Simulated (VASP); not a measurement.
# Electron bands of TlBiS₂, by element

TlBiS₂ in the trigonal space group R3̄m; a = 4.104 Å and c = 21.872 Å. Calculated in VASP with the r²SCAN functional (a plane-wave cutoff of 350 eV and 6 × 6 × 6 k-points). The size of the dots shows how much of each state lies on each element, as shares of the weight projected on atoms.

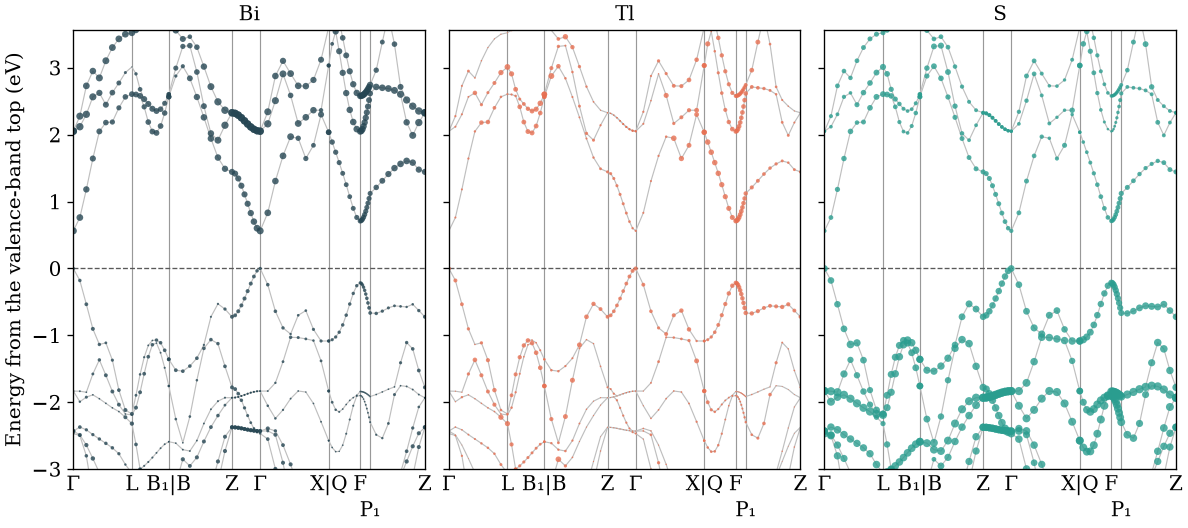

At the valence-band top, at Γ, 62 % of the weight lies on S, 23 % on Tl and 15 % on Bi. At the conduction-band bottom, at Γ, 68 % of the weight lies on Bi, 25 % on S and 7 % on Tl. Both band edges lie at Γ on this path. The gap is 0.56 eV and direct on this path, to within 0.01 eV. No spin–orbit coupling is included, which for Bi and Tl changes the bands noticeably.

The run (VASP, SCF and bands, r2SCAN, TlBiS2, 4 atoms, k-mesh 6×6×6, cutoff 350 eV) took 68 s on 8 MPI ranks of Intel Xeon 6975P-C (Granite Rapids), shared host.
